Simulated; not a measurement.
**C2H7BSiZn: a spread of methods and bases**

How do the results and run time of C2H7BSiZn respond when the settings are drawn wide?

Program: an electronic-structure code, Gaussian basis. Level of theory: the settings change from run to run. These are calculated values, not measurements.

### 1 The geometry

The geometry comes from an earlier relaxation with PBE0-D4 in a triple-zeta def2 set; it is a stationary point, not always the lowest conformer.

SMILES `[CH3][Zn][CH]1B[SiH2]1`, 12 atoms, charge 0, spin multiplicity 1.

Atoms are counted from 1 here; the program's logs count them from 0.

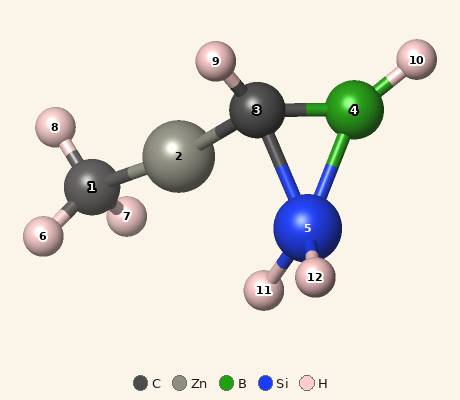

The structure; carbon dark grey, zinc grey, boron green, silicon blue, hydrogen pink; atoms are numbered from 1 in the order of the file.

### 2 B2PLYP/6-31G*

Options: finite nuclei, a point charge of -1.00 e beside it.

in.yaml

```yaml
crystal:
  periodic: [false, false, false]
  atoms:
    - {symbol: C, position_ang: [-2.363069, 0.985711, 0.156481]}
    - {symbol: Zn, position_ang: [-0.524211, 0.400122, 0.311034]}
    - {symbol: C, position_ang: [1.358526, -0.058890, 0.698129]}
    - {symbol: B, position_ang: [2.290711, 0.174505, -0.414234]}
    - {symbol: Si, position_ang: [1.215261, -1.423868, -0.626573]}
    - {symbol: H, position_ang: [-3.046901, 0.189668, 0.457459]}
    - {symbol: H, position_ang: [-2.584721, 1.254550, -0.878580]}
    - {symbol: H, position_ang: [-2.547650, 1.858483, 0.785547]}
    - {symbol: H, position_ang: [1.469730, 0.103804, 1.770286]}
    - {symbol: H, position_ang: [3.281812, 0.776404, -0.669716]}
    - {symbol: H, position_ang: [-0.163345, -1.429586, -1.227631]}
    - {symbol: H, position_ang: [1.613867, -2.830903, -0.362192]}
basis:
  gaussian: {orbitals: "6-31G*", nuclear_model: gaussian, point_charges: [{charge: -1.00, position_ang: [7.522, -0.340, 0.332]}]}
hamiltonian: {xc: {name: B2PLYP}}
```

Run with:

```
> dft run in.yaml --threads 4 --pin off --events-out ev --progress --plain --max-ram 10444MiB
```

The log of the run:

```text
Functional definition: B2PLYP
  name "B2PLYP"
  cite "Grimme, J. Chem. Phys. 124, 034108 (2006) doi:10.1063/1.2148954"
  cite "Becke, Phys. Rev. A 38, 3098 (1988) doi:10.1103/PhysRevA.38.3098"
  cite "Lee, Yang & Parr, Phys. Rev. B 37, 785 (1988) doi:10.1103/PhysRevB.37.785"
  parameter a = 0.53
  parameter c = 0.27
  exchange = (1 - a)*b88_x + a*exact_x
  correlation = (1 - c)*lyp_c + c*(mp2_os + mp2_ss)
1139 factors; integrals over basis functions are off by at most 8.8e-4 eV
mean field evaluation 1: about -59121.3664 eV, gradient 5.3e1 eV
mean field evaluation 2: about -59121.4119 eV, gradient 5.3e1 eV
mean field evaluation 4: about -59127.4063 eV, gradient 6.3e0 eV
mean field evaluation 8: about -59127.4760 eV, gradient 3.4e-1 eV
mean field evaluation 16: about -59127.4763 eV, gradient 7.9e-5 eV
mean field -59127.47630528 eV, -2172.8946761760 hartree, gradient 4.3e-6 eV, S^2 0.000000; 0 other end points of the search recorded, 0 dependent functions left out
13 core orbitals not correlated, not the lowest: weight in the atoms' cores, before any rotation towards them, 1.000 or more for the frozen orbitals, at most 0.000 for the correlated occupied ones
reference -59127.47648599 eV, -2172.8946828170 hartree; 21, 21 occupied and 80, 80 virtual orbitals, 1139 factors
second order -25.58536866 eV of doubles, -0.00000000 eV of singles
Total energy: -59134.38453553 eV, -2173.1485489551 hartree
```

Wall time 1.8 s (4 threads of Intel Xeon Platinum 8488C, shared host).

### 3 SPW92/pcseg-2

This run has multiplicity 3.

in.yaml, as its differences from that of step 2:

```diff
@@ -16,3 +16,5 @@
 basis:
-  gaussian: {orbitals: "6-31G*", nuclear_model: gaussian, point_charges: [{charge: -1.00, position_ang: [7.522, -0.340, 0.332]}]}
-hamiltonian: {xc: {name: B2PLYP}}
+  gaussian: {orbitals: pcseg-2}
+magnetization: {spin_polarized: true, initial_magnetization: 2}
+hamiltonian: {xc: {name: SPW92}}
+output: {forces: true}
```

Same command.

The log of the run:

```text
Functional definition: SPW92
  name "SPW92"
  cite "Dirac, Proc. Camb. Phil. Soc. 26, 376 (1930) doi:10.1017/S0305004100016108"
  cite "Slater, Phys. Rev. 81, 385 (1951) doi:10.1103/PhysRev.81.385"
  cite "Perdew & Wang, Phys. Rev. B 45, 13244 (1992) doi:10.1103/PhysRevB.45.13244"
  exchange = slater_x
  correlation = pw_c
1573 factors; their error is unknown
mean field evaluation 1: about -58962.6447 eV, gradient 1.3e2 eV
mean field evaluation 2: about -58663.8165 eV, gradient 2.7e2 eV
mean field evaluation 4: about -58934.7509 eV, gradient 1.1e2 eV
mean field evaluation 8: about -59021.1710 eV, gradient 4.5e0 eV
mean field evaluation 16: about -59021.2188 eV, gradient 5.4e-2 eV
mean field evaluation 32: about -59017.8600 eV, gradient 1.3e1 eV
mean field -59021.21885098 eV, -2168.9897867544 hartree, gradient 9.3e-6 eV, S^2 2.003038; 4 other end points of the search recorded, 0 dependent functions left out
the calculation of the forces begins
reference -59021.21890889 eV, -2168.9897888825 hartree; 35, 33 occupied and 243, 245 virtual orbitals, 1573 factors
Total energy: -59021.21890889 eV, -2168.9897888825 hartree
Atom 0 at    -2.363069     0.985711     0.156481 Å, force     0.562261    -0.242766    -0.231027 eV/Å
Atom 1 at    -0.524211     0.400122     0.311034 Å, force    -0.182365     0.506026     0.458285 eV/Å
Atom 2 at     1.358526    -0.058890     0.698129 Å, force    -2.043131     0.211351    -0.872875 eV/Å
Atom 3 at     2.290711     0.174505    -0.414234 Å, force     0.882671     1.928307     0.198199 eV/Å
Atom 4 at     1.215261    -1.423868    -0.626573 Å, force     0.030803    -1.147424     1.096321 eV/Å
Atom 5 at    -3.046901     0.189668     0.457459 Å, force    -0.160841    -0.243683     0.092702 eV/Å
Atom 6 at    -2.584721     1.254550    -0.878580 Å, force    -0.108324     0.086080    -0.287262 eV/Å
Atom 7 at    -2.547650     1.858483     0.785547 Å, force     0.049447     0.221026     0.196219 eV/Å
Atom 8 at     1.469730     0.103804     1.770286 Å, force     0.812456    -1.033243     0.460014 eV/Å
Atom 9 at     3.281812     0.776404    -0.669716 Å, force     0.174383    -0.207412    -0.703224 eV/Å
Atom 10 at    -0.163345    -1.429586    -1.227631 Å, force     0.084940     0.126309    -0.538756 eV/Å
Atom 11 at     1.613867    -2.830903    -0.362192 Å, force    -0.102299    -0.204571     0.131405 eV/Å
Dipole moment:    -0.285534    -0.178958     0.078559 e Å
```

Wall time 4.8 s (4 threads of Intel Xeon Platinum 8488C, shared host).

Largest force 2.232 eV/Å, dipole 1.66 D, ⟨S²⟩ 2.003.

### 4 wB97X-V/def2-mTZVP

This run has unrestricted orbitals, a grid of angular degree 11.

in.yaml, as its differences from that of step 3:

```diff
@@ -16,5 +16,5 @@
 basis:
-  gaussian: {orbitals: pcseg-2}
-magnetization: {spin_polarized: true, initial_magnetization: 2}
-hamiltonian: {xc: {name: SPW92}}
+  gaussian: {orbitals: def2-mTZVP, final_grid: {core_spheres: 5, valence_spheres: 4, degree: 11}}
+magnetization: {spin_polarized: true, initial_magnetization: 0}
+hamiltonian: {xc: {name: wB97X-V}}
 output: {forces: true}
```

Same command.

The log of the run:

```text
Functional definition: wB97X-V
  name "wB97X-V"
  cite "Mardirossian & Head-Gordon, Phys. Chem. Chem. Phys. 16, 9904 (2014) doi:10.1039/C3CP54374A"
  cite "Becke, J. Chem. Phys. 107, 8554 (1997) doi:10.1063/1.475007"
  cite "Vydrov & Van Voorhis, J. Chem. Phys. 133, 244103 (2010) doi:10.1063/1.3521275"
  parameter omega = 0.3/bohr
  parameter cx = 0.167
  parameter cx1 = 0.603
  parameter cx2 = 1.194
  parameter css0 = 0.556
  parameter css1 = -0.257
  parameter cos0 = 1.219
  parameter cos1 = -1.850
  parameter b = 6.0
  parameter c = 0.01
  exchange = spin_sum(e_x_unif_sr(omega)*poly(b97_u_x, 1 - cx, cx1, cx2)) + cx*exact_x_sr(omega) + exact_x_lr(omega)
  correlation = spin_sum(e_c_pw_same_spin*poly(b97_u_same, css0, css1))
      + integral(e_c_pw_opposite_spin*poly(b97_u_opposite, cos0, cos1)) + vv10(b, c)
1324 factors; integrals over basis functions are off by at most 1.1e-3 eV
358 factors; integrals over basis functions are off by at most 6.4e-6 eV
mean field evaluation 1: about -59146.4420 eV, gradient 4.5e1 eV
mean field evaluation 2: about -59147.0695 eV, gradient 5.3e1 eV
mean field evaluation 4: about -59154.0459 eV, gradient 2.1e0 eV
mean field evaluation 8: about -59154.2294 eV, gradient 2.1e-1 eV
mean field evaluation 16: about -59154.2297 eV, gradient 1.6e-4 eV
mean field -59154.22972491 eV, -2173.8778462136 hartree, gradient 5.1e-5 eV, S^2 0.000000; 0 other end points of the search recorded, 0 dependent functions left out
the calculation of the forces begins
reference -59154.22972235 eV, -2173.8778461194 hartree; 34, 34 occupied and 99, 99 virtual orbitals, 1324 factors
Total energy: -59154.22972235 eV, -2173.8778461194 hartree
Atom 0 at    -2.363069     0.985711     0.156481 Å, force     0.100818    -0.023102    -0.014500 eV/Å
Atom 1 at    -0.524211     0.400122     0.311034 Å, force     0.042554     0.074907     0.038598 eV/Å
Atom 2 at     1.358526    -0.058890     0.698129 Å, force    -0.187950     0.011508     0.090565 eV/Å
Atom 3 at     2.290711     0.174505    -0.414234 Å, force     0.070412     0.064166    -0.113402 eV/Å
Atom 4 at     1.215261    -1.423868    -0.626573 Å, force     0.050887    -0.123228     0.011923 eV/Å
Atom 5 at    -3.046901     0.189668     0.457459 Å, force    -0.044949    -0.020763     0.003434 eV/Å
Atom 6 at    -2.584721     1.254550    -0.878580 Å, force    -0.061118     0.034955    -0.006237 eV/Å
Atom 7 at    -2.547650     1.858483     0.785547 Å, force    -0.049707     0.026424    -0.003824 eV/Å
Atom 8 at     1.469730     0.103804     1.770286 Å, force     0.059597    -0.050382    -0.016581 eV/Å
Atom 9 at     3.281812     0.776404    -0.669716 Å, force    -0.006041    -0.008022     0.012847 eV/Å
Atom 10 at    -0.163345    -1.429586    -1.227631 Å, force     0.051023    -0.019858     0.018810 eV/Å
Atom 11 at     1.613867    -2.830903    -0.362192 Å, force    -0.025526     0.033394    -0.021634 eV/Å
Dipole moment:    -0.226250     0.020734     0.181541 e Å
```

Wall time 3.9 s (4 threads of Intel Xeon Platinum 8488C, shared host).

Largest force 0.209 eV/Å, dipole 1.40 D, ⟨S²⟩ 0.000.

### 5 BLYP/x2c-TZVPPall

This run has unrestricted orbitals, atoms shaken by 0.15 Å, D3(BJ) dispersion, relativity set to scalar.

in.yaml

```yaml
crystal:
  periodic: [false, false, false]
  atoms:
    - {symbol: C, position_ang: [-2.452158, 0.954545, 0.082634]}
    - {symbol: Zn, position_ang: [-0.362493, 0.325625, 0.316046]}
    - {symbol: C, position_ang: [1.477935, -0.253183, 0.721533]}
    - {symbol: B, position_ang: [2.664953, 0.274532, -0.451886]}
    - {symbol: Si, position_ang: [1.263853, -1.089000, -0.550548]}
    - {symbol: H, position_ang: [-3.249558, 0.133447, 0.566290]}
    - {symbol: H, position_ang: [-2.457508, 1.042091, -0.898936]}
    - {symbol: H, position_ang: [-2.737877, 1.802799, 0.437177]}
    - {symbol: H, position_ang: [1.436779, 0.218106, 1.939731]}
    - {symbol: H, position_ang: [3.361917, 0.925566, -0.559535]}
    - {symbol: H, position_ang: [-0.190401, -1.373895, -1.412256]}
    - {symbol: H, position_ang: [1.491210, -3.078645, -0.427252]}
basis:
  gaussian: {orbitals: x2c-TZVPPall}
magnetization: {spin_polarized: true, initial_magnetization: 0}
hamiltonian: {xc: {name: BLYP}, dispersion: d3bj, pseudopotentials: {relativity: scalar}}
```

Launched as before.

The log of the run:

```text
Functional definition: BLYP
  name "BLYP"
  cite "Becke, Phys. Rev. A 38, 3098 (1988) doi:10.1103/PhysRevA.38.3098"
  cite "Lee, Yang & Parr, Phys. Rev. B 37, 785 (1988) doi:10.1103/PhysRevB.37.785"
  parameter beta = 0.0042
  parameter a = 0.04918
  parameter b = 0.132
  parameter c = 0.2533
  parameter d = 0.349
  exchange = b88_x(beta = beta)
  correlation = lyp_c(a = a, b = b, c = c, d = d)
1734 factors; their error is unknown
mean field evaluation 1: about -59587.8565 eV, gradient 1.0e2 eV
mean field evaluation 2: about -59428.3484 eV, gradient 2.1e2 eV
mean field evaluation 4: about -59611.3452 eV, gradient 4.2e1 eV
mean field evaluation 8: about -59623.2405 eV, gradient 1.4e0 eV
mean field evaluation 16: about -59623.2235 eV, gradient 7.0e-3 eV
mean field -59623.22348236 eV, -2191.1130489043 hartree, gradient 9.8e-6 eV, S^2 0.000000; 0 other end points of the search recorded, 0 dependent functions left out
reference -59623.22392328 eV, -2191.1130651079 hartree; 34, 34 occupied and 263, 263 virtual orbitals, 1734 factors
Total energy: -59623.83921899 eV, -2191.1356768081 hartree
Relativity: scalar
```

Run time: 4.2 s. Hardware: 4 threads of Intel Xeon Platinum 8488C, shared host.

⟨S²⟩ 0.000.

### 6 B97M-V/x2c-TZVPPall

Set apart from the defaults: high accuracy, the search for lower states set to full.

in.yaml

```yaml
crystal:
  periodic: [false, false, false]
  atoms:
    - {symbol: C, position_ang: [-2.363069, 0.985711, 0.156481]}
    - {symbol: Zn, position_ang: [-0.524211, 0.400122, 0.311034]}
    - {symbol: C, position_ang: [1.358526, -0.058890, 0.698129]}
    - {symbol: B, position_ang: [2.290711, 0.174505, -0.414234]}
    - {symbol: Si, position_ang: [1.215261, -1.423868, -0.626573]}
    - {symbol: H, position_ang: [-3.046901, 0.189668, 0.457459]}
    - {symbol: H, position_ang: [-2.584721, 1.254550, -0.878580]}
    - {symbol: H, position_ang: [-2.547650, 1.858483, 0.785547]}
    - {symbol: H, position_ang: [1.469730, 0.103804, 1.770286]}
    - {symbol: H, position_ang: [3.281812, 0.776404, -0.669716]}
    - {symbol: H, position_ang: [-0.163345, -1.429586, -1.227631]}
    - {symbol: H, position_ang: [1.613867, -2.830903, -0.362192]}
basis:
  gaussian: {orbitals: x2c-TZVPPall}
hamiltonian: {xc: {name: B97M-V}}
accuracy: high
scf: {lower_state_search: full}
output: {forces: true}
```

Launched as before.

The log of the run:

```text
Functional definition: B97M-V
  name "B97M-V"
  cite "Mardirossian & Head-Gordon, J. Chem. Phys. 142, 074111 (2015) doi:10.1063/1.4907719"
  cite "Becke, J. Chem. Phys. 107, 8554 (1997) doi:10.1063/1.475007"
  cite "Vydrov & Van Voorhis, J. Chem. Phys. 133, 244103 (2010) doi:10.1063/1.3521275"
  # Of w^i u^j: cxij and so on, Table III.
  parameter cx00 = 1.000
  parameter cx01 = 1.308
  parameter cx02 = 1.901
  parameter cx10 = 0.416
  parameter cx11 = 3.070
  parameter css00 = 1.000
  parameter css02 = -1.855
  parameter css10 = -5.668
  parameter css32 = -20.497
  parameter css42 = -20.364
  parameter cos00 = 1.000
  parameter cos01 = 1.573
  parameter cos03 = -6.298
  parameter cos10 = 2.535
  parameter cos32 = -6.427
  parameter b = 6.0
  parameter c = 0.01
  gx(w, u) = cx00 + cx01*u + cx02*u^2 + (cx10 + cx11*u)*w
  gss(w, u) = css00 + css02*u^2 + css10*w + (css32*w^3 + css42*w^4)*u^2
  gos(w, u) = cos00 + cos01*u + cos03*u^3 + cos10*w + cos32*w^3*u^2
  exchange = spin_sum(e_x_unif_s*gx(b97_w, b97_u_x))
  correlation = spin_sum(e_c_pw_mod_same_spin*gss(b97_w, b97_u_same))
      + integral(e_c_pw_mod_opposite_spin*gos(b97_w_opposite, b97_u_opposite)) + vv10(b, c)
5195 factors; integrals over basis functions are off by at most 2.0e-8 eV
mean field evaluation 1: about -59594.8435 eV, gradient 9.8e1 eV
mean field evaluation 2: about -59594.8440 eV, gradient 9.8e1 eV
mean field evaluation 4: about -59612.5532 eV, gradient 3.2e1 eV
mean field evaluation 8: about -59615.1463 eV, gradient 1.2e0 eV
mean field evaluation 16: about -59615.1498 eV, gradient 1.2e-3 eV
mean field evaluation 32: about -59556.9073 eV, gradient 1.3e2 eV
mean field evaluation 64: about -59615.1225 eV, gradient 3.3e0 eV
mean field -59615.14980029 eV, -2190.8163465609 hartree, gradient 6.9e-8 eV, S^2 0.000000; 2 other end points of the search recorded, 0 dependent functions left out
the calculation of the forces begins
reference -59615.14980787 eV, -2190.8163468395 hartree; 34, 34 occupied and 263, 263 virtual orbitals, 5195 factors
Total energy: -59615.14980787 eV, -2190.8163468395 hartree
Relativity: scalar
Atom 0 at    -2.363069     0.985711     0.156481 Å, force     0.021491    -0.002442     0.000410 eV/Å
Atom 1 at    -0.524211     0.400122     0.311034 Å, force    -0.005031    -0.012600     0.018245 eV/Å
Atom 2 at     1.358526    -0.058890     0.698129 Å, force    -0.178033     0.033066     0.018880 eV/Å
Atom 3 at     2.290711     0.174505    -0.414234 Å, force     0.027983    -0.032128    -0.003226 eV/Å
Atom 4 at     1.215261    -1.423868    -0.626573 Å, force     0.061712     0.134355     0.061235 eV/Å
Atom 5 at    -3.046901     0.189668     0.457459 Å, force     0.126114     0.146499    -0.055511 eV/Å
Atom 6 at    -2.584721     1.254550    -0.878580 Å, force     0.040659    -0.049909     0.190114 eV/Å
Atom 7 at    -2.547650     1.858483     0.785547 Å, force     0.033756    -0.163648    -0.118007 eV/Å
Atom 8 at     1.469730     0.103804     1.770286 Å, force    -0.028297    -0.027938    -0.154414 eV/Å
Atom 9 at     3.281812     0.776404    -0.669716 Å, force    -0.085399    -0.060264     0.020855 eV/Å
Atom 10 at    -0.163345    -1.429586    -1.227631 Å, force     0.010425    -0.004414     0.032275 eV/Å
Atom 11 at     1.613867    -2.830903    -0.362192 Å, force    -0.025380     0.039424    -0.010857 eV/Å
Dipole moment:    -0.246387     0.075522     0.198741 e Å
```

Run time: 73 s. Hardware: 4 threads of Intel Xeon Platinum 8488C, shared host; peak memory 2.9 GiB.

Largest force 0.205 eV/Å, dipole 1.56 D.

### 7 r2SCANh/def2-TZVP

This run has atoms shaken by 0.15 Å, D3(BJ) with three-body dispersion, the search for lower states set to light.

in.yaml

```yaml
crystal:
  periodic: [false, false, false]
  atoms:
    - {symbol: C, position_ang: [-2.461877, 0.816983, 0.394875]}
    - {symbol: Zn, position_ang: [-0.741944, 0.543080, 0.460984]}
    - {symbol: C, position_ang: [1.540110, -0.194296, 1.015347]}
    - {symbol: B, position_ang: [2.170869, 0.107808, -0.432783]}
    - {symbol: Si, position_ang: [1.397394, -1.569089, -0.638523]}
    - {symbol: H, position_ang: [-3.058540, 0.151388, 0.457479]}
    - {symbol: H, position_ang: [-2.706258, 1.158081, -1.105955]}
    - {symbol: H, position_ang: [-2.422101, 1.914543, 0.954915]}
    - {symbol: H, position_ang: [1.392130, 0.338166, 1.864312]}
    - {symbol: H, position_ang: [3.346854, 0.680789, -0.748060]}
    - {symbol: H, position_ang: [-0.052253, -1.500309, -1.137084]}
    - {symbol: H, position_ang: [1.564810, -2.889624, -0.320545]}
basis:
  gaussian: {orbitals: def2-TZVP}
hamiltonian: {xc: {name: r2SCANh}, dispersion: d3bjatm}
scf: {lower_state_search: light}
output: {forces: true}
```

The command is unchanged.

The log of the run:

```text
Functional definition: r2SCANh
  name "r2SCANh"
  cite "Bursch, Neugebauer, Ehlert & Grimme, J. Chem. Phys. 156, 134105 (2022) doi:10.1063/5.0086040"
  cite "Furness, Kaplan, Ning, Perdew & Sun, J. Phys. Chem. Lett. 11, 8208 (2020) doi:10.1021/acs.jpclett.0c02405"
  cite "Furness, Kaplan, Ning, Perdew & Sun, J. Phys. Chem. Lett. 11, 9248 (2020) doi:10.1021/acs.jpclett.0c03077"
  parent r2scan
  parameter a = 0.1
  parameter k0 = 0.174
  parameter k1 = 0.065
  parameter a1 = 4.9479
  exchange = (1 - a)*r2scan_x(k0 = k0, k1 = k1, a1 = a1) + a*exact_x
  correlation = r2scan_c
1564 factors; their error is unknown
mean field evaluation 1: about -59132.3436 eV, gradient 9.4e1 eV
mean field evaluation 2: about -59068.1684 eV, gradient 1.7e2 eV
mean field evaluation 4: about -59150.3631 eV, gradient 2.5e1 eV
mean field evaluation 8: about -59151.9514 eV, gradient 3.1e-1 eV
mean field evaluation 16: about -59151.9748 eV, gradient 4.4e-4 eV
mean field -59151.97475059 eV, -2173.7949774357 hartree, gradient 6.5e-6 eV, S^2 0.000000; 0 other end points of the search recorded, 0 dependent functions left out
the calculation of the forces begins
reference -59151.97476559 eV, -2173.7949779870 hartree; 34, 34 occupied and 186, 186 virtual orbitals, 1564 factors
Total energy: -59152.06364288 eV, -2173.7982441671 hartree
Atom 0 at    -2.461877     0.816983     0.394875 Å, force     4.831748    12.962666    -4.563329 eV/Å
Atom 1 at    -0.741944     0.543080     0.460984 Å, force     5.889228    -2.373539    -0.058493 eV/Å
Atom 2 at     1.540110    -0.194296     1.015347 Å, force    -0.923639    -0.913651    -8.348741 eV/Å
Atom 3 at     2.170869     0.107808    -0.432783 Å, force     3.139549     1.841979     3.296703 eV/Å
Atom 4 at     1.397394    -1.569089    -0.638523 Å, force    -3.151493     2.386554     1.218260 eV/Å
Atom 5 at    -3.058540     0.151388     0.457479 Å, force    -8.202721    -8.019602     1.806301 eV/Å
Atom 6 at    -2.706258     1.158081    -1.105955 Å, force     0.875715    -0.685515     4.206579 eV/Å
Atom 7 at    -2.422101     1.914543     0.954915 Å, force    -1.470607    -2.971864    -1.326529 eV/Å
Atom 8 at     1.392130     0.338166     1.864312 Å, force     0.124114     1.192211     2.977607 eV/Å
Atom 9 at     3.346854     0.680789    -0.748060 Å, force    -2.391790    -0.649046     0.316176 eV/Å
Atom 10 at    -0.052253    -1.500309    -1.137084 Å, force     0.420434    -0.219881     0.031160 eV/Å
Atom 11 at     1.564810    -2.889624    -0.320545 Å, force     0.859460    -2.550313     0.444307 eV/Å
Dipole moment:    -0.513772     0.149107     0.072887 e Å
```

Run time: 4.5 s. Hardware: 4 threads of Intel Xeon Platinum 8488C, shared host; peak memory 0.74 GiB.

Largest force 14.567 eV/Å, dipole 2.59 D.

(Part 1 of 2 ends here.)
